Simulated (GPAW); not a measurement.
# Pb: how losses change with momentum transfer

Lead (Pb), space group Fm3̄m (No. 225); a = 4.950 Å. GPAW computed the loss function with PBE in the random-phase approximation, with local fields, on 15 × 15 × 15 k-points and with Lorentzian lines of 0.30 eV full width. Each curve belongs to one momentum that the fast electron hands over, and is widened by a Gaussian of 0.8 eV, much as a spectrometer would do.

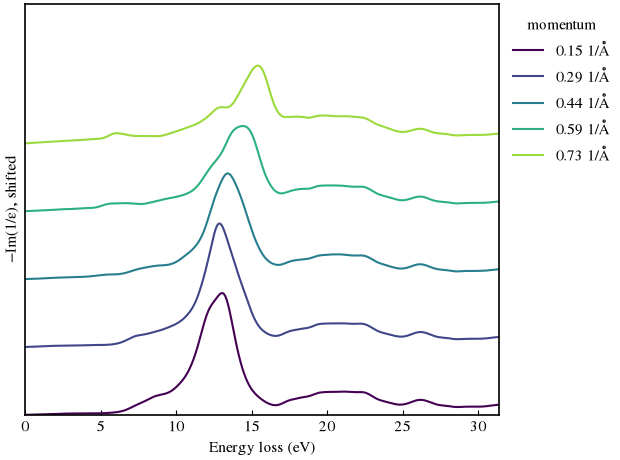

| momentum (1/Å) | highest point (eV) | its height |
| --- | --- | --- |
| 0.15 | 13.1 | 3.18 |
| 0.29 | 12.9 | 3.22 |
| 0.44 | 13.4 | 2.76 |
| 0.59 | 14.4 | 2.23 |
| 0.73 | 15.4 | 2.03 |

The highest point moves up with momentum, from 13.1 to 15.4 eV. Such a step can come from weight that passes from one maximum to another, rather than from one excitation that shifts. The momentum points along a body diagonal of the cube.

The run also holds a curve at 0.88 1/Å, not shown here.

Wall times in the study that this comes from, which may hold more runs than are used here (GPAW, PBE, Pb, 1 atom, cutoff 500 eV), all on 1 thread of Arm Neoverse N1, shared host:

| run | k-mesh | local-field cutoff | wall time |
| --- | --- | --- | --- |
| SCF | 8×8×8 | – | 7 s |
| states at fixed density | 15×15×15 | – | 2.2 min |
| loss spectrum | 15×15×15 | 50 eV | 3.3 min |

Each time is that of one step. Some steps read the files of earlier runs, which need not all be listed here.
